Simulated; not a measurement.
# The band structure of GaSe

A single layer of GaSe with a hexagonal cell, 4.9 Å from its lowest to its highest nuclei, a = 3.742 Å in the plane. The plot shows bands calculated with the PBE functional and spin–orbit coupling (a plane-wave cutoff of 420 eV and 12 × 12 × 1 k-points). Dots are the computed points. Zero is the top of the valence band.

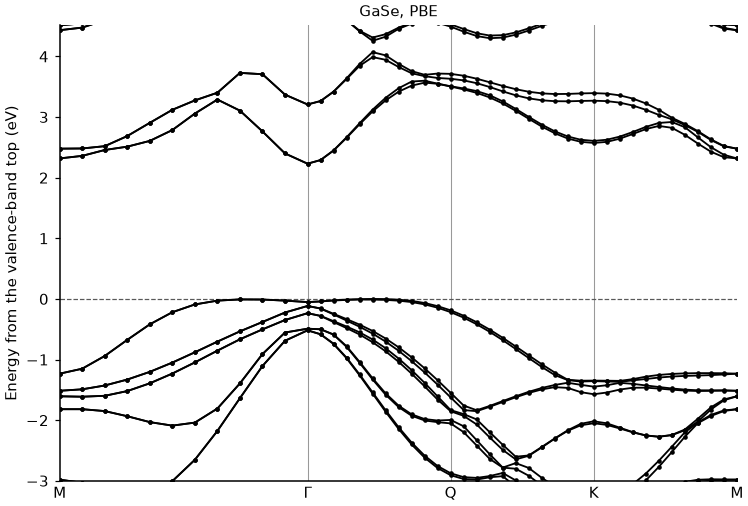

On the lines shown, the highest filled state is between Γ and Q (about 45 % of the way from Γ), the lowest empty one at Γ. That makes an indirect gap of 2.23 eV. Vertical transitions start at 2.28 eV, at Γ. Another maximum, between Γ and M (about 27 % of the way from Γ), lies only 8 meV lower. Gaps from PBE tend to fall short of measured ones, often by a third or more.

The run (SCF, fields at the nuclei and bands, PBE, spin-orbit, GaSe, 4 atoms, k-mesh 12×12×1, cutoff 420 eV) took 49 s on 4 threads of Arm Neoverse V2, shared host.
